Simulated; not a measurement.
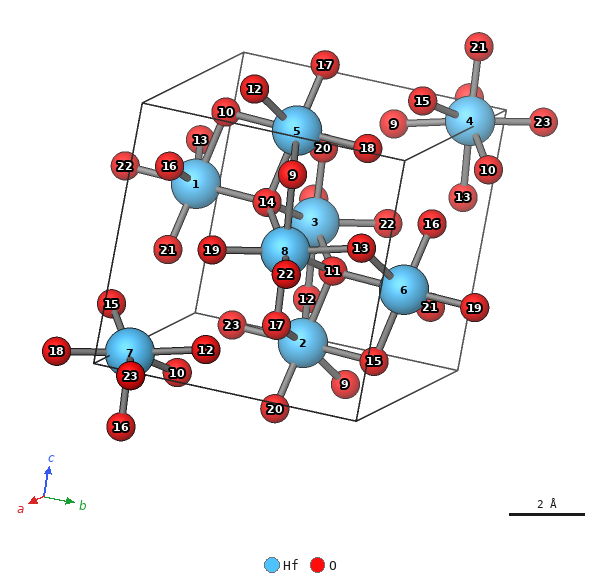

Figure 1. The input geometry (ball-and-stick view of the reduced cell, seen slightly off an axis; bonded neighbours outside the cell are drawn too; atoms are numbered from 1 in the order of the input).

Field-gradient calculation of Hf8O15 (charge +1) (part 1 of 3)

Hf8O15 (defect cell, 23 atoms in the cell, total charge +1), computed with DFT, PBE, plane waves, PAW, spin-polarised.

The structure derives from a Materials Project entry. Figures and captions count atoms from 1; the log counts them from 0 in places.

## Input file
```yaml
crystal:
  lattice:
    - [-0.8761689838, 5.1506447, 5.2029534954]
    - [4.2180060274, 0.0, 5.2029534954]
    - [5.0941750112, 5.1506447, 0.0]
  atoms:
    - { symbol: Hf, position: [0.444918115, 0.262989215, 0.013146565], spin: 0.5 }
    - { symbol: Hf, position: [0.944918115, 0.762989215, 0.513146565] }
    - { symbol: Hf, position: [0.513146565, 0.278946105, 0.444918115], spin: 0.5 }
    - { symbol: Hf, position: [0.013146565, 0.778946105, 0.944918115] }
    - { symbol: Hf, position: [0.055081885, 0.237010785, 0.486853435] }
    - { symbol: Hf, position: [0.555081885, 0.737010785, 0.986853435], spin: 0.5 }
    - { symbol: Hf, position: [0.986853435, 0.221053895, 0.055081885], spin: 0.5 }
    - { symbol: Hf, position: [0.486853435, 0.721053895, 0.555081885] }
    - { symbol: O, position: [0.13655306, 0.84202493, 0.60597289] }
    - { symbol: O, position: [0.10597289, 0.41544912, 0.13655306] }
    - { symbol: O, position: [0.60597289, 0.91544912, 0.63655306] }
    - { symbol: O, position: [0.86344694, 0.15797507, 0.39402711] }
    - { symbol: O, position: [0.36344694, 0.65797507, 0.89402711] }
    - { symbol: O, position: [0.39402711, 0.08455088, 0.36344694] }
    - { symbol: O, position: [0.89402711, 0.58455088, 0.86344694] }
    - { symbol: O, position: [0.30432544, 0.04192734, 0.02643344] }
    - { symbol: O, position: [0.80432544, 0.54192734, 0.52643344] }
    - { symbol: O, position: [0.02643344, 0.12731378, 0.80432544] }
    - { symbol: O, position: [0.52643344, 0.62731378, 0.30432544] }
    - { symbol: O, position: [0.19567456, 0.45807266, 0.47356656] }
    - { symbol: O, position: [0.69567456, 0.95807266, 0.97356656] }
    - { symbol: O, position: [0.47356656, 0.37268622, 0.69567456] }
    - { symbol: O, position: [0.97356656, 0.87268622, 0.19567456] }
magnetization:
  spin_polarized: true
total_charge: 1
kpoints:
  mp_grid: { grid: [3, 3, 3] }
scf:
  occupations: { method: tetrahedron_uncorrected }
hamiltonian:
  xc: pbe
  pseudopotentials: { kind: paw }
output:
  forces: true
  stress: true
  populations: true
  efg:
    quadrupole_moments_barn: { Hf: 3.365, O: -0.02558 }
    contact_densities: true
  write_density: true
  write_potential: true
  elf: true
  volumetric_format: npy
```

Run on 4 threads of Arm Neoverse N1, 24 GiB of memory available, shared host.

Command:
```bash
dft run input.yaml --threads 4 --pin off --max-ram 8192MiB --backend cpu --events-out ev --progress --plain --runs-dir out
```

## Log
```
band count auto-derived: 183 (N_el = 297.0; filled up to band 149; 180 by the electrons, moments and atoms)
Hf: output.efg is read without spin–orbit coupling, which moves field gradients at and beside such atoms by some per cent and up to a factor of two; PAW files take it under magnetization.noncollinear and magnetization.spin_orbit
Engine: dft, aarch64-unknown-linux-gnu
Pseudopotentials: kind: paw
Pseudopotential: Hf, paw, valence charge 26, recommended cutoff 420 eV (normal), Hf.paw
Pseudopotential: O, paw, valence charge 6, recommended cutoff 420 eV (normal), O.paw
Functional definition: PBE
  parameter kappa = 0.804
  parameter beta = 0.06672455060314922
  exchange = pbe_x(kappa = kappa, mu = beta*pi^2/3)
  correlation = pbe_c(beta = beta)
Crystal: 23 atoms, lattice volume = 273.033 Å³
Basis set: ecut = 420 eV, 5349 PW (Γ), exchange–correlation on 100×90×100 points (8 copies of the dense FFT grid, shifted against one another)
Bands: 183, of which v1, the nominal top of the filled ones, is band 149 counted from 1 (148 counted from 0)
Symmetry: 1 space group operations
Space group: P1 (ITA 1), of the structure as read, at distance tolerance 6.5e-5 Å
Magnetic group: BNS 1.1 (UNI 1), of the structure as read, at distance tolerance 6.5e-5 Å
k-points: 14 of 27 (time reversal used)
Non-local potential: Hf, projectors of the file, l = 0: 3, l = 1: 2, l = 2: 2, l = 3: 3
Non-local potential: O, projectors of the file, l = 0: 2, l = 1: 2, l = 2: 1
PAW form: soft (Blöchl's): semilocal exchange-correlation on the pseudo side does not see the compensation charge
PAW one-centre angular grid: Hf, 590 points (default); XC on 64 Gauss nodes
PAW one-centre angular grid: O, 110 points (default); XC on 64 Gauss nodes
Initial density: superposition of atomic densities (chi_scale 0.1, normalization cell, long waves kept (reshape's long-wave potential 0.13 eV rms))
Starting moments: Σ|m| = 2 μB on 4 of 23 sites
Initial wavefunctions: pseudopotential atomic-orbital guess
Functional: x = pbe(κ = 0.804, μ = 0.2195149727645171), c = pbe(β = 0.06672455060314922)
SCF iter   1: F=—  HF=-134345.870028 eV  |F-HF|=—  |Δ(HF+E_count)|=         —  Δρ=5.93e-2 (↑4.14e-2 ↓5.93e-2)  dr2=2.45e1  dr2_m=9.08e-1  M=0.473 μB ∫|m|=0.520 μB  β_m=0.30  ethr=3.10e-3  ⟨swp⟩=5.0  Hψ=15054  notcnv=0  defer=518
preconditioner: auto → Kerker (q_TF=auto, 2.767 Å⁻¹)  [metal: no gap  n_scr=100 (ndim 8)  ℏωp=37.7 eV  f_vac=0.005]
spin=Collinear: Kerker preconditioning applied to the charge; magnetization (m = ρ↑ − ρ↓) channel mixes plain (no charge-response kernel on spin).
SCF iter   2: F=—  HF=-134342.069639 eV  |F-HF|=—  |Δ(HF+E_count)|=    3.80e0  Δρ=3.99e-2 (↑2.79e-2 ↓3.99e-2)  dr2=1.19e1  dr2_m=4.54e-1  M=0.868 μB ∫|m|=0.885 μB  β_m=0.30  ethr=3.10e-3  ⟨swp⟩=3.0  Hψ=9935  notcnv=0  defer=763
SCF iter   3: F=—  HF=-134338.925670 eV  |F-HF|=—  |Δ(HF+E_count)|=    3.14e0  Δρ=1.82e-2 (↑1.45e-2 ↓1.82e-2)  dr2=2.82e0  dr2_m=2.40e-1  M=1.000 μB ∫|m|=1.011 μB  β_m=0.30  ethr=3.10e-3  ⟨swp⟩=3.0  Hψ=8596  notcnv=0  defer=763
SCF iter   4: F=—  HF=-134338.084943 eV  |F-HF|=—  |Δ(HF+E_count)|=   8.41e-1  Δρ=1.20e-2 (↑1.20e-2 ↓7.97e-3)  dr2=4.91e-1  dr2_m=1.25e-1  M=1.000 μB ∫|m|=1.009 μB  β_m=0.30  ethr=9.48e-4  ⟨swp⟩=2.2  Hψ=9990  notcnv=0  defer=788
SCF iter   5: F=—  HF=-134338.233649 eV  |F-HF|=—  |Δ(HF+E_count)|=   1.49e-1  Δρ=8.63e-3 (↑8.63e-3 ↓5.60e-3)  dr2=2.61e-1  dr2_m=6.37e-2  M=1.000 μB ∫|m|=1.011 μB  β_m=0.30  ethr=1.65e-4  ⟨swp⟩=2.0  Hψ=6684  notcnv=0  defer=796
SCF iter   6: F=—  HF=-134338.241140 eV  |F-HF|=—  |Δ(HF+E_count)|=   7.49e-3  Δρ=5.11e-3 (↑4.38e-3 ↓5.11e-3)  dr2=6.94e-2  dr2_m=3.21e-2  M=1.000 μB ∫|m|=1.011 μB  β_m=0.30  ethr=8.79e-5  ⟨swp⟩=2.7  Hψ=8713  notcnv=0  defer=796
SCF iter   7: F=—  HF=-134338.284500 eV  |F-HF|=—  |Δ(HF+E_count)|=   4.34e-2  Δρ=3.14e-3 (↑2.71e-3 ↓3.14e-3)  dr2=1.41e-2  dr2_m=1.66e-2  M=1.000 μB ∫|m|=1.012 μB  β_m=0.30  ethr=2.34e-5  ⟨swp⟩=2.8  Hψ=8694  notcnv=0  defer=796
Mixer restart at iter 7: flushing history
spin-set hold released at iteration 7 (site moments contracting): the magnetisation degrees of freedom join the quasi-Newton model from the next iteration; the mixer history was flushed
SCF iter   8: F=—  HF=-134338.307179 eV  |F-HF|=—  |Δ(HF+E_count)|=   2.27e-2  Δρ=2.42e-3 (↑1.91e-3 ↓2.42e-3)  dr2=1.08e-2  dr2_m=8.48e-3  M=1.000 μB ∫|m|=1.014 μB  β_m=0.65  ethr=4.75e-6  ⟨swp⟩=2.5  Hψ=8715  notcnv=0  defer=796
preconditioner: auto → Resta (q_TF=auto, 2.767 Å⁻¹)  ε∞=5.2  [insulator: Δε(μ)=0.671 eV  Ē_g=18.359 eV  n_scr=100 (ndim 8)  ℏωp=37.7 eV  f_vac=0.079  ε∞_Penn≈5.2]
spin=Collinear: Resta preconditioning applied to the charge; magnetization (m = ρ↑ − ρ↓) channel mixes plain (no charge-response kernel on spin).
SCF iter   9: F=—  HF=-134338.336256 eV  |F-HF|=—  |Δ(HF+E_count)|=   2.91e-2  Δρ=4.33e-4 (↑4.33e-4 ↓4.29e-4)  dr2=1.95e-3  dr2_m=1.60e-5  M=1.000 μB ∫|m|=1.018 μB  β_m=0.68  ethr=3.62e-6  ⟨swp⟩=3.7  Hψ=9573  notcnv=0  defer=799
SCF iter  10: F=—  HF=-134338.336191 eV  |F-HF|=—  |Δ(HF+E_count)|=   6.49e-5  Δρ=2.38e-4 (↑2.38e-4 ↓1.92e-4)  dr2=7.18e-4  dr2_m=7.90e-6  M=1.000 μB ∫|m|=1.018 μB  β_m=0.70  ethr=6.57e-7  ⟨swp⟩=2.7  Hψ=7781  notcnv=0  defer=799
SCF iter  11: F=—  HF=-134338.336266 eV  |F-HF|=—  |Δ(HF+E_count)|=   7.53e-5  Δρ=1.26e-4 (↑1.26e-4 ↓1.17e-4)  dr2=2.26e-4  dr2_m=1.99e-6  M=1.000 μB ∫|m|=1.018 μB  β_m=0.78  ethr=2.42e-7  ⟨swp⟩=2.0  Hψ=8650  notcnv=0  defer=799
SCF iter  12: F=—  HF=-134338.336355 eV  |F-HF|=—  |Δ(HF+E_count)|=   8.87e-5  Δρ=4.77e-5 (↑4.77e-5 ↓4.64e-5)  dr2=4.04e-5  dr2_m=1.02e-7  M=1.000 μB ∫|m|=1.018 μB  β_m=0.73  ethr=7.60e-8  ⟨swp⟩=2.7  Hψ=7800  notcnv=0  defer=799
SCF iter  13: F=—  HF=-134338.336225 eV  |F-HF|=—  |Δ(HF+E_count)|=   1.30e-4  Δρ=1.15e-5 (↑1.12e-5 ↓1.15e-5)  dr2=1.76e-6  dr2_m=1.70e-8  M=1.000 μB ∫|m|=1.018 μB  β_m=0.83  ethr=1.36e-8  ⟨swp⟩=3.0  Hψ=9244  notcnv=0  defer=799
SCF iter  14: F=—  HF=-134338.336227 eV  |F-HF|=—  |Δ(HF+E_count)|=   2.37e-6  Δρ=7.62e-6 (↑7.62e-6 ↓7.40e-6)  dr2=5.08e-7  dr2_m=3.00e-9  M=1.000 μB ∫|m|=1.018 μB  β_m=0.75  ethr=5.94e-10  ⟨swp⟩=3.0  Hψ=8814  notcnv=0  defer=799
iter 15 did not close the SCF: its close was put off for a magnetic moment that had not settled (scf_convergence_deferred on its scf_iter line)
SCF iter  15: F=-134338.336227 eV  HF=-134338.336227 eV  |F-HF|=1.25e-9  |Δ(HF+E_count)|=   8.73e-9  Δρ=2.30e-6 (↑2.27e-6 ↓2.30e-6)  dr2=5.21e-8  dr2_m=1.27e-9  M=1.000 μB ∫|m|=1.018 μB  β_m=0.82  ethr=3.37e-11  ⟨swp⟩=11.6  Hψ=41224  notcnv=0
SCF iter  16: F=-134338.336227 eV  HF=-134338.336227 eV  |F-HF|=4.80e-9  |Δ(HF+E_count)|=   2.70e-8  Δρ=1.06e-6 (↑1.00e-6 ↓1.06e-6)  dr2=1.10e-8  dr2_m=7.05e-11  M=1.000 μB ∫|m|=1.018 μB  ethr=1.75e-11  ⟨swp⟩=6.0  Hψ=32099  notcnv=0
SCF 1 converged in 16 iterations: F = -134338.336227 eV  dr2 = 1.10e-8
  greatest PAW one-centre occupation: 0.999 electrons in one spin orbital (limit 2), on the Hf atom at site 1 (counted from 0), in its partial waves of l = 0
```

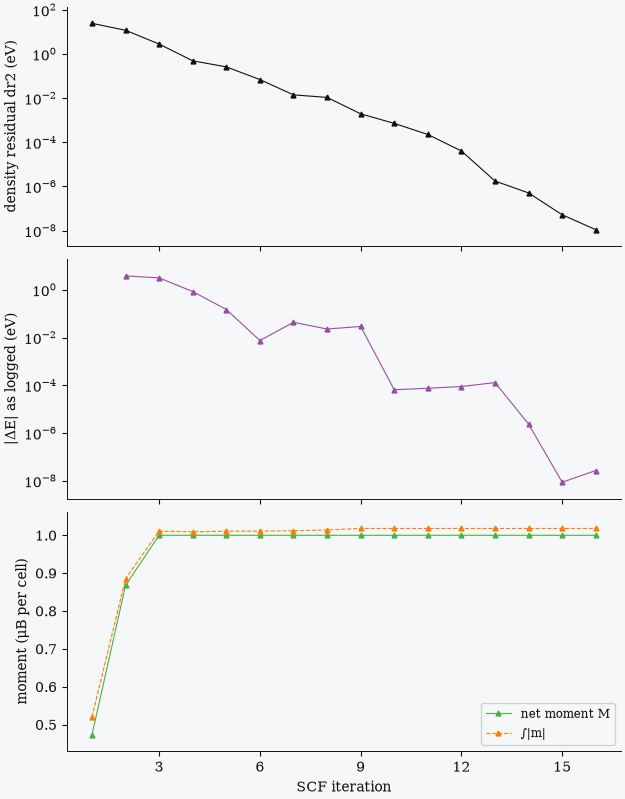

Figure 2. Convergence of the self-consistent field: density residual dr2, size of the energy change and magnetic moment against the SCF iteration. The residual falls at every step. The net moment goes from 0.5 to 1.0 μB per cell.

```
SCF converged after 16 iterations
Magnetization: 1.0000 μB (149.0000 up, 148.0000 down)
Absolute magnetization: 1.0210 μB (∫|ρ↑−ρ↓|, with the PAW one-centre terms)
Spin contamination: 0.0021 ħ² per cell (⟨S²⟩ above its minimum at these occupations)
Per-site moments (μB) at R_I (Å): [(0.03269939781577159, 0.8375622918092884), (0.00026846643356020426, 0.8375622918092889), (0.0374476322846916, 0.8375622918092887), (0.001543796988490183, 0.8375622918092881), (0.0009371493572110394, 0.8375622918092884), (0.030298126764124397, 0.8375622918092887), (0.01942084528176108, 0.8375622918092887), (0.0024880914952095804, 0.8375622918092884), (0.003228167361935559, 0.8786775940903759), (0.0003007948159315993, 0.8786775940903768), (0.0018031661447375255, 0.8786775940903763), (0.010711171075431387, 0.8786775940903763), (0.020520147511111655, 0.8786775940903763), (0.01165417945436667, 0.8786775940903765), (0.01197232944165144, 0.878677594090377), (0.029790591157451484, 0.8375622918092887), (0.0011859847922524565, 0.8375622918092884), (0.003613624268978349, 0.8375622918092884), (0.02674792818732204, 0.8375622918092887), (-0.0004068068329321114, 0.8375622918092887), (0.007865355655597425, 0.8375622918092881), (0.016346077972586002, 0.8375622918092884), (0.009461976429300236, 0.8375622918092889)]
Free energy (F): -134338.336227 eV
Harris-Foulkes:  -134338.336227 eV  (|F-HF|=4.80e-9)
Internal energy: -134338.336227 eV  (E = F + TS)
E sigma→0 (E₀):  -134338.336227 eV
Fermi energy:    15.286422 eV
--- Per-component energies (eV) ---
  E_band       = -24.062214
  E_kinetic    = 5992.220951
  E_local      = -49214.478756  (includes V_loc(G=0)·N_el)
  E_nonlocal   = -9224.390027
  E_hartree    = 22546.400807
  E_xc         = -3499.973399
  E_vxc        = -3533.045307  (∫ρ·V_xc dr)
  E_paw        = -57789.271335  (= ΣΔE_a)
  E_vpaw       = 10862.798647  (= ΣTr[D̂ρ^β])
  E_aug_tail   = 0.037170  (compensation charges beyond the density's cutoff)
  E_ewald      = -43148.881640
  E_smearing   = -0.000000  (= −TS)
  E_closure    = 0.000000  (closes the sum)
  E_deformation_potential = 23.305033  (in the stress; not in F)
  Σ components = -134338.336227   (vs F -134338.336227, Δ=0.00e0)
--- Forces (eV/Å), atoms counted from 1 ---
  atom   1  Hf    -0.29833189    -0.86149645    -1.04224358
  atom   2  Hf     0.05753506     0.00897208     0.03807673
  atom   3  Hf     1.19430145     0.92749745    -0.68255591
  atom   4  Hf    -0.13400287     0.01549760    -0.17972816
  atom   5  Hf     0.04302874    -0.21956386     0.01273342
  atom   6  Hf     0.66239020    -0.80514914     1.05697309
  atom   7  Hf    -0.83143167     1.20947011     0.80362076
  atom   8  Hf     0.11513750     0.17844719     0.27077295
  atom   9  O     -0.06408447     0.09440940     0.05921809
  atom  10  O     -0.19660843     0.06150650     0.03267425
  atom  11  O      0.25815405    -0.05562068    -0.05333502
  atom  12  O     -0.07391085    -0.96669296    -0.13588757
  atom  13  O     -0.09951315     1.45064600    -0.07273940
  atom  14  O     -0.49436047    -0.08948596     1.09574932
  atom  15  O      0.13187562    -0.06758960    -1.14070208
  atom  16  O      0.25047024    -0.10050590     0.25283395
  atom  17  O      0.04150531    -0.03646559    -0.18707497
  atom  18  O      0.56544074     0.10799568    -0.02957992
  atom  19  O     -1.39831192    -0.47769778    -0.29836929
  atom  20  O     -0.27035380     0.18606789     0.24020124
  atom  21  O      0.49169810    -0.17412032     0.12376758
  atom  22  O     -0.18329226    -0.03123737    -0.34492704
  atom  23  O      0.23266171    -0.35489222     0.18050930
  max |Σ_I F_I| component: 1.23e-5 eV/Å
--- Stress (GPa, compression-positive) ---
        9.520909       0.243226       0.152169
        0.243226       9.975246      -0.231443
        0.152169      -0.231443       9.317094
  P = ⅓ Tr σ = 9.6044 GPa (96.044 kbar)
```

Time and hardware: the run behind this (23 atoms in its input) took 3.5 min of wall time on 4 threads of Arm Neoverse N1. The machine was shared with other jobs. The program was a development build.
